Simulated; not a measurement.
# TiAl₃: a line through an energy map

Aim: follow the energy of TiAl₃ (I4/mmm, No. 139; 4 atoms in the cell) along one coordinate, c/a of the conventional cell, with the other held at volume per atom = 17.64 Å³.

Method: DFT PBE, scalar-relativistic, plane waves, PAW.

16 further runs of the same task are left out: 16 set aside as unsound or not needed. Runs told in other sessions of the task aren't counted.

## Step 1: The system as given

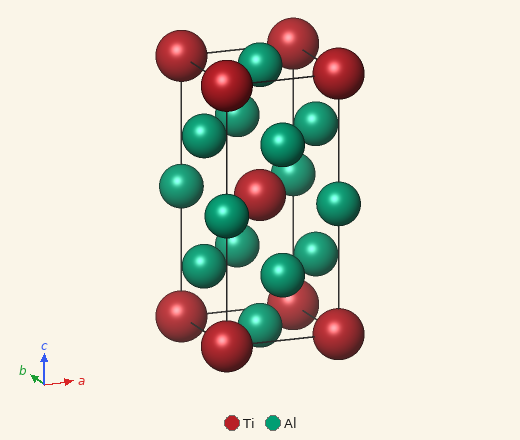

The starting structure, seen slightly off an axis (titanium red, aluminium teal). Atoms on the faces are drawn again on the opposite ones. The cell drawn here is the conventional one.

Structure file:

```cif
data_structure
_symmetry_space_group_name_H-M 'I4/mmm'
_symmetry_Int_Tables_number 139
_cell_length_a 3.8452
_cell_length_b 3.8452
_cell_length_c 8.6223
_cell_angle_alpha 90.000
_cell_angle_beta 90.000
_cell_angle_gamma 90.000
_cell_volume 127.48
loop_
_atom_site_label
_atom_site_type_symbol
_atom_site_symmetry_multiplicity
_atom_site_Wyckoff_symbol
_atom_site_fract_x
_atom_site_fract_y
_atom_site_fract_z
_atom_site_occupancy
Ti1 Ti 2 a 0.00000 0.00000 0.00000 1
Al1 Al 2 b 0.50000 0.50000 0.00000 1
Al2 Al 4 d 0.00000 0.50000 0.25000 1
```

It goes back to an entry of the Materials Project, which need not be the stable form.

This cell was relaxed beforehand with the same method: volume 15.94 Å³/atom, gap on the mesh none (metal).

## Step 2: What is varied

The energy is mapped over volume and the cell's shape.

The axes are (1) volume per atom: 7 values from 13.39 to 18.48 Å³; (2) c/a of the conventional cell: 7 values from 2.070 to 2.429.

Nothing else is relaxed (symmetry fixes all fractional coordinates). Energies count from the relaxed crystal. Points are written as (first, second).

## Step 3: The run at (17.64 Å³, 2.070)

input.yaml

```yaml
crystal:
  lattice:
    - [-2.0425044721, 2.0425044721, 4.2271672554]
    - [2.0425044721, -2.0425044721, 4.2271672554]
    - [2.0425044721, 2.0425044721, -4.2271672554]
  atoms:
    - { symbol: Ti, position: [0.0, 0.0, 0.0] }
    - { symbol: Al, position: [0.5, 0.5, 0.0] }
    - { symbol: Al, position: [0.75, 0.25, 0.5] }
    - { symbol: Al, position: [0.25, 0.75, 0.5] }
basis:
  ecutwfc: 520.0
kpoints:
  mp_grid: { grid: [16, 16, 16] }
hamiltonian:
  xc: pbe
  pseudopotentials: { kind: paw, paw: { folder: soft_1 } }
scf:
  occupations: { method: gaussian, width: 0.15 }
output:
  forces: true
  stress: true
  eigenvalues: true
```

On the command line:

```bash
$ dft run input.yaml --threads 2 --pin off --max-ram 4096MiB --backend cpu --events-out ev --progress --plain --runs-dir out
```

Output:

```text
Warning: RAYON_NUM_THREADS=2 ignored (pool sized by the plan → 2); use --threads N
Engine: dft, aarch64-unknown-linux-gnu
Pseudopotentials: kind: paw
Pseudopotential: Ti, paw, valence charge 12, recommended cutoff 420 eV (normal), <dir>
Pseudopotential: Al, paw, valence charge 3, recommended cutoff 420 eV (normal), <dir>
Functional definition: PBE
  parameter kappa = 0.804
  parameter beta = 0.06672455060314922
  exchange = pbe_x(kappa = kappa, mu = beta*pi^2/3)
  correlation = pbe_c(beta = beta)
Crystal: 4 atoms, lattice volume = 70.540 Å³
Basis set: ecut = 520 eV, 1927 PW (Γ), exchange–correlation on 80×80×80 points (8 copies of the dense FFT grid, shifted against one another)
Bands: 15, of which v1, the nominal top of the filled ones, is band 11 counted from 1 (10 counted from 0)
Symmetry: 16 space group operations
Space group: I4/mmm (ITA 139), of the structure as read, at distance tolerance 4.1e-5 Å
k-points: 349 of 4096
Non-local potential: Ti, projectors of the file, l = 0: 3, l = 1: 2, l = 2: 3, l = 3: 1
Non-local potential: Al, projectors of the file, l = 0: 2, l = 1: 2, l = 2: 1
PAW form: soft (Blöchl's): semilocal exchange-correlation on the pseudo side does not see the compensation charge
PAW one-centre angular grid: Ti, 590 points (default); XC on 64 Gauss nodes
PAW one-centre angular grid: Al, 110 points (default); XC on 64 Gauss nodes
Initial density: superposition of atomic densities (chi_scale 0.1, normalization cell, long waves kept (reshape's long-wave potential 0.00 eV rms))
Initial wavefunctions: pseudopotential atomic-orbital guess
Functional: x = pbe(κ = 0.804, μ = 0.2195149727645171), c = pbe(β = 0.06672455060314922)
SCF iter   1: F=—  HF=-4113.671520 eV  |F-HF|=—  |Δ(HF+E_count)|=         —  Δρ=2.74e-2  dr2=5.98e-1  ethr=3.10e-3  ⟨swp⟩=5.1  Hψ=26617  notcnv=0
preconditioner: auto → Kerker (q_TF=auto, 2.229 Å⁻¹)  [metal: Δε(μ)=0.004 eV  Ē_g=5.018 eV  σ=0.150 eV  W_gap=0.01  n_scr=14 (ndim 8)  ℏωp=15.9 eV  f_vac=0.000  D(μ)=2.42/eV (n_scr^D=14)]
SCF iter   2: F=—  HF=-4113.555871 eV  |F-HF|=—  |Δ(HF+E_count)|=   1.16e-1  Δρ=1.71e-2  dr2=2.59e-1  ethr=2.85e-3  ⟨swp⟩=2.0  Hψ=9433  notcnv=0  defer=2
SCF iter   3: F=—  HF=-4113.445462 eV  |F-HF|=—  |Δ(HF+E_count)|=   1.10e-1  Δρ=1.96e-3  dr2=3.17e-3  ethr=1.23e-3  ⟨swp⟩=3.0  Hψ=8939  notcnv=0  defer=2
SCF iter   4: F=—  HF=-4113.444232 eV  |F-HF|=—  |Δ(HF+E_count)|=   1.23e-3  Δρ=3.73e-4  dr2=7.99e-5  ethr=1.51e-5  ⟨swp⟩=2.7  Hψ=8333  notcnv=0  defer=2
SCF iter   5: F=—  HF=-4113.444215 eV  |F-HF|=—  |Δ(HF+E_count)|=   1.71e-5  Δρ=5.96e-5  dr2=4.30e-6  ethr=3.80e-7  ⟨swp⟩=2.0  Hψ=7509  notcnv=0  defer=2
SCF iter   6: F=—  HF=-4113.444214 eV  |F-HF|=—  |Δ(HF+E_count)|=   5.64e-7  Δρ=1.57e-5  dr2=1.68e-7  ethr=2.05e-8  ⟨swp⟩=2.0  Hψ=6207  notcnv=0  defer=2
SCF iter   7: F=-4113.444214 eV  HF=-4113.444214 eV  |F-HF|=1.34e-9  |Δ(HF+E_count)|=   2.23e-8  Δρ=2.90e-6  dr2=5.45e-9  ethr=4.76e-10  ⟨swp⟩=4.0  Hψ=17670  notcnv=0
SCF 1 converged in 7 iterations: F = -4113.444214 eV  dr2 = 5.45e-9
SCF converged after 7 iterations
Free energy (F): -4113.444214 eV
Harris-Foulkes:  -4113.444214 eV  (|F-HF|=1.34e-9)
Internal energy: -4113.415587 eV  (E = F + TS)
E sigma→0 (E₀):  -4113.429901 eV
Entropy (-TS):   -0.028627 eV (-7.157 meV/atom)
Fermi energy:    8.395745 eV
--- Per-component energies (eV) ---
  E_band       = -178.119662
  E_kinetic    = 343.611760
  E_local      = -1296.647660  (includes V_loc(G=0)·N_el)
  E_nonlocal   = 90.546722
  E_hartree    = 549.148162
  E_xc         = -227.314100
  E_vxc        = -230.473017  (∫ρ·V_xc dr)
  E_paw        = -2450.012165  (= ΣΔE_a)
  E_vpaw       = -183.452455  (= ΣTr[D̂ρ^β])
  E_aug_tail   = -0.000021  (compensation charges beyond the density's cutoff)
  E_ewald      = -1122.748285
  E_smearing   = -0.028627  (= −TS)
  E_closure    = 0.000000  (closes the sum)
  Σ components = -4113.444214   (vs F -4113.444214, Δ=0.00e0)
--- Forces (eV/Å), atoms counted from 1 ---
  atom   1  Ti    -0.00000000     0.00000000    -0.00000000
  atom   2  Al     0.00000000     0.00000000     0.00000000
  atom   3  Al    -0.00000000    -0.00000000     0.00000000
  atom   4  Al    -0.00000000    -0.00000000     0.00000000
  max |Σ_I F_I| component: 1.21e-17 eV/Å
--- Stress (GPa, compression-positive) ---
      -11.991366       0.000000       0.000000
        0.000000     -11.991366       0.000000
       -0.000000       0.000000      -1.578740
  P = ⅓ Tr σ = -8.5205 GPa (-85.205 kbar)
--- Band table (eV; the first three rows and the last of 349) ---
  k-point 0: bands = ["-48.4039", "-24.7078", "-24.7078", "-24.6047", "-1.1377", "6.2063", "6.4683", "7.0293", "7.0293", "7.0529", "9.0062", "9.5703", "9.5703", "9.7081", "10.4922"]
  k-point 1: bands = ["-48.4039", "-24.7082", "-24.7082", "-24.6047", "-1.0669", "6.2588", "6.3130", "6.7611", "6.9517", "7.1688", "8.6016", "9.6668", "9.7200", "10.0051", "10.2926"]
  k-point 2: bands = ["-48.4038", "-24.7095", "-24.7093", "-24.6045", "-0.8555", "6.0317", "6.2002", "6.3980", "6.7088", "7.3930", "7.8800", "9.8696", "9.8697", "10.0295", "10.5538"]
  k-point 348: bands = ["-48.4039", "-24.7080", "-24.7080", "-24.6067", "0.6039", "1.2963", "6.1820", "7.0481", "7.0481", "8.1566", "8.9650", "8.9650", "9.1551", "11.1468", "12.0725"]
```

Wall time 26 s (2 threads of Arm Neoverse N1, shared host); peak memory 0.69 GiB.

That is 83 meV/atom from the zero.

## Step 4: Point (17.64 Å³, 2.126)

input.yaml: that of step 3 with these lines changed.

```diff
@@ -2,5 +2,5 @@
   lattice:
-    - [-2.0425044721, 2.0425044721, 4.2271672554]
-    - [2.0425044721, -2.0425044721, 4.2271672554]
-    - [2.0425044721, 2.0425044721, -4.2271672554]
+    - [-2.0243759251, 2.0243759251, 4.303215904]
+    - [2.0243759251, -2.0243759251, 4.303215904]
+    - [2.0243759251, 2.0243759251, -4.303215904]
   atoms:
@@ -23 +23,5 @@
   eigenvalues: true
+  write_density: true
+  write_potential: true
+  elf: true
+  volumetric_format: npy
```

On the command line:

```bash
$ dft run input.yaml --threads 2 --pin off --max-ram 4096MiB --backend cpu --events-out ev --progress --plain --runs-dir out
```

Output:

```text
Warning: RAYON_NUM_THREADS=2 ignored (pool sized by the plan → 2); use --threads N
Engine: dft, aarch64-unknown-linux-gnu
Pseudopotentials: kind: paw
Pseudopotential: Ti, paw, valence charge 12, recommended cutoff 420 eV (normal), <dir>
Pseudopotential: Al, paw, valence charge 3, recommended cutoff 420 eV (normal), <dir>
Functional definition: PBE
  parameter kappa = 0.804
  parameter beta = 0.06672455060314922
  exchange = pbe_x(kappa = kappa, mu = beta*pi^2/3)
  correlation = pbe_c(beta = beta)
Crystal: 4 atoms, lattice volume = 70.540 Å³
Basis set: ecut = 520 eV, 1929 PW (Γ), exchange–correlation on 80×80×80 points (8 copies of the dense FFT grid, shifted against one another)
Bands: 15, of which v1, the nominal top of the filled ones, is band 11 counted from 1 (10 counted from 0)
Symmetry: 16 space group operations
Space group: I4/mmm (ITA 139), of the structure as read, at distance tolerance 4.1e-5 Å
k-points: 349 of 4096
Non-local potential: Ti, projectors of the file, l = 0: 3, l = 1: 2, l = 2: 3, l = 3: 1
Non-local potential: Al, projectors of the file, l = 0: 2, l = 1: 2, l = 2: 1
PAW form: soft (Blöchl's): semilocal exchange-correlation on the pseudo side does not see the compensation charge
PAW one-centre angular grid: Ti, 590 points (default); XC on 64 Gauss nodes
PAW one-centre angular grid: Al, 110 points (default); XC on 64 Gauss nodes
Initial density: superposition of atomic densities (chi_scale 0.1, normalization cell, long waves kept (reshape's long-wave potential 0.00 eV rms))
Initial wavefunctions: pseudopotential atomic-orbital guess
Functional: x = pbe(κ = 0.804, μ = 0.2195149727645171), c = pbe(β = 0.06672455060314922)
SCF iter   1: F=—  HF=-4113.743052 eV  |F-HF|=—  |Δ(HF+E_count)|=         —  Δρ=2.73e-2  dr2=5.98e-1  ethr=3.10e-3  ⟨swp⟩=5.2  Hψ=26640  notcnv=0
preconditioner: auto → Kerker (q_TF=auto, 2.229 Å⁻¹)  [metal: Δε(μ)=0.002 eV  Ē_g=5.049 eV  σ=0.150 eV  W_gap=0.01  n_scr=14 (ndim 8)  ℏωp=15.9 eV  f_vac=0.000  D(μ)=2.21/eV (n_scr^D=14)]
SCF iter   2: F=—  HF=-4113.626677 eV  |F-HF|=—  |Δ(HF+E_count)|=   1.16e-1  Δρ=1.71e-2  dr2=2.60e-1  ethr=2.85e-3  ⟨swp⟩=2.0  Hψ=9437  notcnv=0  defer=2
SCF iter   3: F=—  HF=-4113.515132 eV  |F-HF|=—  |Δ(HF+E_count)|=   1.12e-1  Δρ=1.92e-3  dr2=2.97e-3  ethr=1.24e-3  ⟨swp⟩=2.9  Hψ=8923  notcnv=0  defer=3
SCF iter   4: F=—  HF=-4113.513992 eV  |F-HF|=—  |Δ(HF+E_count)|=   1.14e-3  Δρ=3.73e-4  dr2=8.11e-5  ethr=1.42e-5  ⟨swp⟩=2.7  Hψ=8368  notcnv=0  defer=3
SCF iter   5: F=—  HF=-4113.513975 eV  |F-HF|=—  |Δ(HF+E_count)|=   1.69e-5  Δρ=5.51e-5  dr2=3.61e-6  ethr=3.86e-7  ⟨swp⟩=2.0  Hψ=7516  notcnv=0  defer=4
SCF iter   6: F=—  HF=-4113.513974 eV  |F-HF|=—  |Δ(HF+E_count)|=   4.76e-7  Δρ=1.29e-5  dr2=1.05e-7  ethr=1.72e-8  ⟨swp⟩=2.1  Hψ=6238  notcnv=0  defer=4
SCF iter   7: F=-4113.513974 eV  HF=-4113.513974 eV  |F-HF|=8.51e-10  |Δ(HF+E_count)|=   1.41e-8  Δρ=2.64e-6  dr2=4.15e-9  ethr=4.76e-10  ⟨swp⟩=6.7  Hψ=25704  notcnv=0
the search or the solves at the SCF's close seem to have found levels that the self-consistency loop had missed (the run counts 2). By its estimate they hold under 1e-12 electrons; where the run keeps them, the occupations were computed again with them
SCF 1 converged in 7 iterations: F = -4113.513974 eV  dr2 = 4.15e-9
SCF converged after 7 iterations
Free energy (F): -4113.513974 eV
Harris-Foulkes:  -4113.513974 eV  (|F-HF|=8.51e-10)
Internal energy: -4113.487894 eV  (E = F + TS)
E sigma→0 (E₀):  -4113.500934 eV
Entropy (-TS):   -0.026080 eV (-6.520 meV/atom)
Fermi energy:    8.377567 eV
--- Per-component energies (eV) ---
  E_band       = -178.224483
  E_kinetic    = 343.489098
  E_local      = -1298.418333  (includes V_loc(G=0)·N_el)
  E_nonlocal   = 90.572677
  E_hartree    = 550.003673
  E_xc         = -227.302173
  E_vxc        = -230.456119  (∫ρ·V_xc dr)
  E_paw        = -2450.002005  (= ΣΔE_a)
  E_vpaw       = -183.419032  (= ΣTr[D̂ρ^β])
  E_aug_tail   = -0.000023  (compensation charges beyond the density's cutoff)
  E_ewald      = -1121.830809
  E_smearing   = -0.026080  (= −TS)
  E_closure    = 0.000000  (closes the sum)
  Σ components = -4113.513974   (vs F -4113.513974, Δ=0.00e0)
--- Forces (eV/Å), atoms counted from 1 ---
  atom   1  Ti    -0.00000000     0.00000000     0.00000000
  atom   2  Al    -0.00000000    -0.00000000    -0.00000000
  atom   3  Al     0.00000000    -0.00000000     0.00000000
  atom   4  Al     0.00000000    -0.00000000     0.00000000
  max |Σ_I F_I| component: 8.67e-18 eV/Å
--- Stress (GPa, compression-positive) ---
      -11.108282       0.000000       0.000000
        0.000000     -11.108282       0.000000
        0.000000       0.000000      -3.793485
  P = ⅓ Tr σ = -8.6700 GPa (-86.700 kbar)
--- Band table (eV; the first three rows and the last of 349) ---
  k-point 0: bands = ["-48.4054", "-24.7066", "-24.7066", "-24.6100", "-1.1395", "5.9939", "6.2696", "7.0916", "7.0981", "7.0981", "9.0316", "9.6677", "9.6677", "9.8244", "10.5159"]
  k-point 1: bands = ["-48.4053", "-24.7071", "-24.7071", "-24.6099", "-1.0674", "6.0496", "6.1761", "6.8256", "6.9914", "7.1643", "8.6457", "9.7596", "9.7994", "10.1161", "10.3135"]
  k-point 2: bands = ["-48.4052", "-24.7085", "-24.7083", "-24.6097", "-0.8522", "5.9627", "6.2003", "6.2549", "6.7497", "7.2930", "7.9300", "9.9413", "9.9510", "10.0619", "10.6287"]
  k-point 348: bands = ["-48.4053", "-24.7068", "-24.7068", "-24.6118", "0.5142", "1.2547", "6.2962", "7.1725", "7.1725", "8.1683", "8.9742", "8.9742", "9.1592", "11.1732", "12.0968"]
```

Run time: 35 s. Hardware: 2 threads of Arm Neoverse N1, shared host; peak memory 0.68 GiB.

The maps below are laid out on this run's own conventional cell (a, b, c = 4.049, 4.049, 8.606 Å).

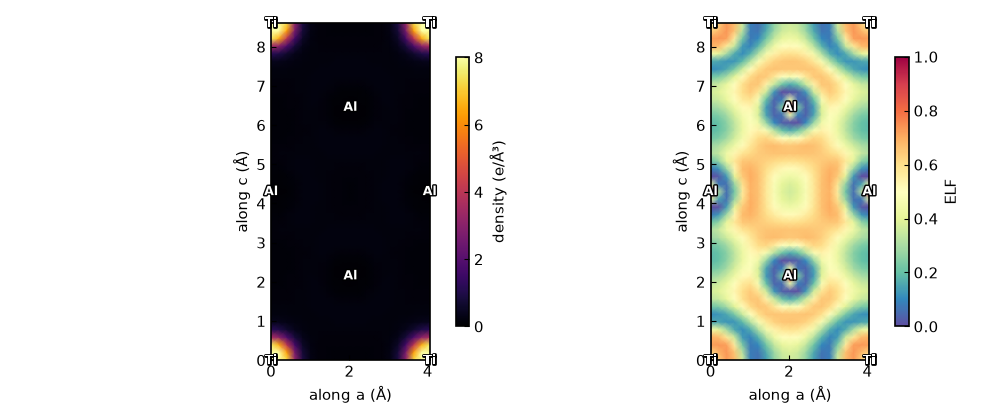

Density (left) and ELF (right) in a lattice plane of the grid's cell (edges 4.05 and 8.61 Å, at 0.000 of the third edge), which holds Ti and Al. Only atoms in the plane are labelled; the density scale stops at 8.02 e/Å³. Both are smooth fields of the valence electrons: close to the nuclei they are not physical.

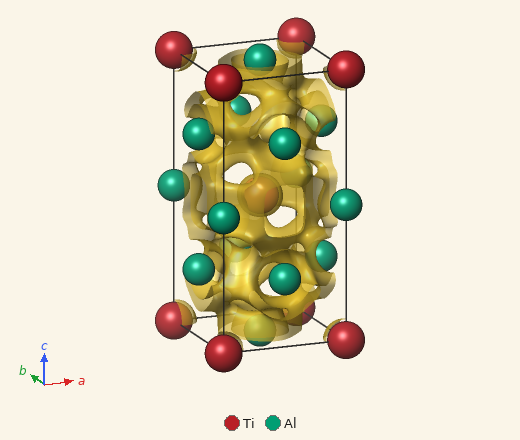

Surface of ELF = 0.61, drawn in one cell.

Maxima of ELF outside the ion cores: 0.70 on the Al–Al line, 1.1 Å from Al; 0.67 on the Al–Ti line, 1.1 Å from Al.

Energy on the map's scale: 66 meV/atom.

## Step 5: The run at (17.64 Å³, 2.183)

input.yaml: that of step 4 with these lines changed.

```diff
@@ -2,5 +2,5 @@
   lattice:
-    - [-2.0243759251, 2.0243759251, 4.303215904]
-    - [2.0243759251, -2.0243759251, 4.303215904]
-    - [2.0243759251, 2.0243759251, -4.303215904]
+    - [-2.0064452508, 2.0064452508, 4.3804712715]
+    - [2.0064452508, -2.0064452508, 4.3804712715]
+    - [2.0064452508, 2.0064452508, -4.3804712715]
   atoms:
@@ -23,5 +23 @@
   eigenvalues: true
-  write_density: true
-  write_potential: true
-  elf: true
-  volumetric_format: npy
```

On the command line:

```bash
$ dft run input.yaml --threads 2 --pin off --max-ram 4096MiB --backend cpu --events-out ev --progress --plain --runs-dir out
```

Output:

```text
[... 32 lines left out ...]
SCF 1 converged in 7 iterations: F = -4113.558370 eV  dr2 = 3.91e-9
SCF converged after 7 iterations
Free energy (F): -4113.558370 eV
Harris-Foulkes:  -4113.558370 eV  (|F-HF|=1.18e-9)
Internal energy: -4113.534580 eV  (E = F + TS)
E sigma→0 (E₀):  -4113.546475 eV
Entropy (-TS):   -0.023790 eV (-5.947 meV/atom)
Fermi energy:    8.365177 eV
--- Per-component energies (eV) ---
  E_band       = -178.298790
  E_kinetic    = 343.405007
  E_local      = -1300.543899  (includes V_loc(G=0)·N_el)
  E_nonlocal   = 90.620826
  E_hartree    = 551.033359
  E_xc         = -227.294770
  E_vxc        = -230.444263  (∫ρ·V_xc dr)
  E_paw        = -2450.003661  (= ΣΔE_a)
  E_vpaw       = -183.403375  (= ΣTr[D̂ρ^β])
  E_aug_tail   = -0.000023  (compensation charges beyond the density's cutoff)
  E_ewald      = -1120.751419
  E_smearing   = -0.023790  (= −TS)
  E_closure    = -0.000000  (closes the sum)
  Σ components = -4113.558370   (vs F -4113.558370, Δ=0.00e0)
--- Forces (eV/Å), atoms counted from 1 ---
  atom   1  Ti    -0.00000000     0.00000000    -0.00000000
  atom   2  Al    -0.00000000     0.00000000    -0.00000000
  atom   3  Al     0.00000000     0.00000000     0.00000000
  atom   4  Al     0.00000000     0.00000000     0.00000000
  max |Σ_I F_I| component: 1.56e-17 eV/Å
--- Stress (GPa, compression-positive) ---
      -10.060682       0.000000       0.000000
        0.000000     -10.060682       0.000000
        0.000000       0.000000      -6.077677
  P = ⅓ Tr σ = -8.7330 GPa (-87.330 kbar)
--- Band table (eV; the first three rows and the last of 349) ---
  k-point 0: bands = ["-48.4046", "-24.7024", "-24.7024", "-24.6154", "-1.1419", "5.7806", "6.0798", "7.1307", "7.1709", "7.1709", "9.0573", "9.7721", "9.7721", "9.9475", "10.5433"]
  k-point 1: bands = ["-48.4046", "-24.7030", "-24.7029", "-24.6153", "-1.0684", "5.8394", "6.0259", "6.8942", "7.0318", "7.1857", "8.6897", "9.8586", "9.8848", "10.2309", "10.3359"]
  k-point 2: bands = ["-48.4045", "-24.7045", "-24.7042", "-24.6151", "-0.8494", "5.8791", "6.0013", "6.3139", "6.7922", "7.2207", "7.9811", "10.0162", "10.0370", "10.0940", "10.6968"]
  k-point 348: bands = ["-48.4046", "-24.7026", "-24.7026", "-24.6170", "0.4253", "1.2165", "6.4076", "7.2984", "7.2984", "8.1708", "8.9873", "8.9873", "9.1660", "11.1919", "12.1237"]
```

Run time: 26 s. Hardware: 2 threads of Arm Neoverse N1, shared host; peak memory 0.69 GiB.

On the map this point reads 55 meV/atom.

## Step 6: Point (17.64 Å³, 2.303)

input.yaml: that of step 5 with these lines changed.

```diff
@@ -2,5 +2,5 @@
   lattice:
-    - [-2.0064452508, 2.0064452508, 4.3804712715]
-    - [2.0064452508, -2.0064452508, 4.3804712715]
-    - [2.0064452508, 2.0064452508, -4.3804712715]
+    - [-1.9710042295, 1.9710042295, 4.5394198411]
+    - [1.9710042295, -1.9710042295, 4.5394198411]
+    - [1.9710042295, 1.9710042295, -4.5394198411]
   atoms:
```

On the command line:

```bash
$ dft run input.yaml --threads 2 --pin off --max-ram 4096MiB --backend cpu --events-out ev --progress --plain --runs-dir out
```

Output:

```text
[... 33 lines left out ...]
SCF 1 converged in 7 iterations: F = -4113.564881 eV  dr2 = 6.70e-9
SCF converged after 7 iterations
Free energy (F): -4113.564881 eV
Harris-Foulkes:  -4113.564881 eV  (|F-HF|=4.47e-9)
Internal energy: -4113.545076 eV  (E = F + TS)
E sigma→0 (E₀):  -4113.554978 eV
Entropy (-TS):   -0.019805 eV (-4.951 meV/atom)
Fermi energy:    8.353629 eV
--- Per-component energies (eV) ---
  E_band       = -178.385656
  E_kinetic    = 343.367451
  E_local      = -1306.012741  (includes V_loc(G=0)·N_el)
  E_nonlocal   = 90.790157
  E_hartree    = 553.668992
  E_xc         = -227.299114
  E_vxc        = -230.442775  (∫ρ·V_xc dr)
  E_paw        = -2450.045872  (= ΣΔE_a)
  E_vpaw       = -183.428653  (= ΣTr[D̂ρ^β])
  E_aug_tail   = -0.000025  (compensation charges beyond the density's cutoff)
  E_ewald      = -1118.013923
  E_smearing   = -0.019805  (= −TS)
  E_closure    = 0.000000  (closes the sum)
  Σ components = -4113.564881   (vs F -4113.564881, Δ=0.00e0)
--- Forces (eV/Å), atoms counted from 1 ---
  atom   1  Ti    -0.00000000     0.00000000     0.00000000
  atom   2  Al     0.00000000    -0.00000000     0.00000000
  atom   3  Al     0.00000000     0.00000000     0.00000000
  atom   4  Al    -0.00000000     0.00000000    -0.00000000
  max |Σ_I F_I| component: 6.94e-18 eV/Å
--- Stress (GPa, compression-positive) ---
       -7.455588       0.000000       0.000000
        0.000000      -7.455588      -0.000000
        0.000000      -0.000000     -10.718634
  P = ⅓ Tr σ = -8.5433 GPa (-85.433 kbar)
--- Band table (eV; the first three rows and the last of 349) ---
  k-point 0: bands = ["-48.3993", "-24.6867", "-24.6867", "-24.6311", "-1.1490", "5.3507", "5.7263", "7.2078", "7.3272", "7.3272", "9.1088", "10.0027", "10.0027", "10.2157", "10.6045"]
  k-point 1: bands = ["-48.3993", "-24.6874", "-24.6873", "-24.6310", "-1.0728", "5.4158", "5.7175", "7.0431", "7.1132", "7.2723", "8.7766", "10.0756", "10.0760", "10.3788", "10.4666"]
  k-point 2: bands = ["-48.3991", "-24.6893", "-24.6889", "-24.6307", "-0.8457", "5.5990", "5.6784", "6.4443", "6.8810", "7.1453", "8.0855", "10.1523", "10.1763", "10.2231", "10.8009"]
  k-point 348: bands = ["-48.3993", "-24.6868", "-24.6868", "-24.6324", "0.2489", "1.1501", "6.6207", "7.5547", "7.5547", "8.1432", "9.0226", "9.0226", "9.1861", "11.2011", "12.1877"]
```

Run time: 33 s. Hardware: 2 threads of Arm Neoverse N1, shared host; peak memory 0.69 GiB.

On the map this point reads 53 meV/atom.

(Continued in part 2 of 2.)
